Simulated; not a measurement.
# The band structure of NbAs, by element

NbAs, tetragonal, space group I4₁md (No. 109), with a = 3.452 Å and c = 11.680 Å. A PBE calculation with spin–orbit coupling by the program (a plane-wave cutoff of 420 eV and 14 × 14 × 14 k-points). The size of the dots shows how much of each state lies on each element, as shares of the weight projected on atoms.

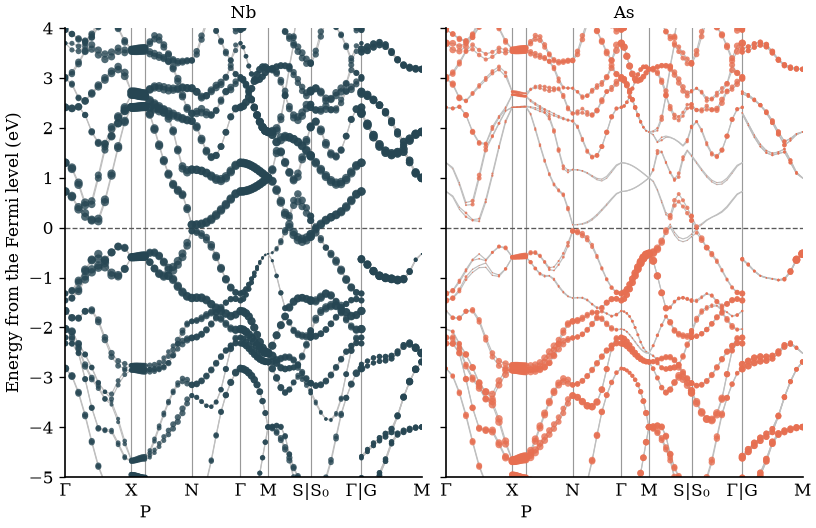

Within 0.3 eV of the Fermi level the states on these lines have 85 % of their weight on Nb and 15 % on As.

Run time: 9.8 min on 2 threads of Intel Xeon Platinum 8488C (Sapphire Rapids), shared host (SCF, bands and DOS, PBE, spin-orbit, NbAs, 4 atoms, k-mesh 14×14×14, cutoff 420 eV, dense mesh 24×24×24).
